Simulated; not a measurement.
# Electron bands of CsPbCl₃

CsPbCl₃, cubic, space group Pm3̄m (No. 221), a = 5.605 Å. These bands were taken from a PBE calculation by the program (a plane-wave cutoff of 420 eV and 6 × 6 × 6 k-points). Zero is the top of the valence band.

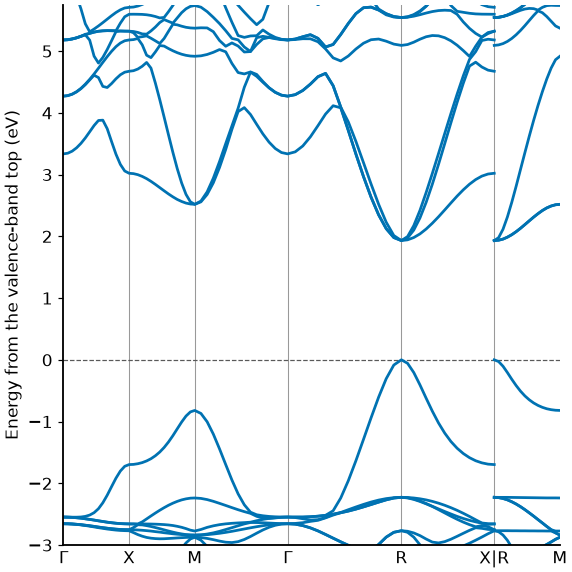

**Where on the path is the highest filled state?** At R.

**Where is the bottom of the conduction band?** At R.

**Is the gap on this path direct, and how large is it?** Direct, 1.93 eV.

Gaps from PBE tend to fall short of measured ones, often by a third or more. The run leaves out spin–orbit coupling, which for Pb splits and shifts bands noticeably.

The run (SCF, bands and DOS, PBE, CsPbCl3, 5 atoms, k-mesh 6×6×6, cutoff 420 eV, dense mesh 8×8×8) took 17 s on 2 threads of Arm Neoverse V2, shared host.
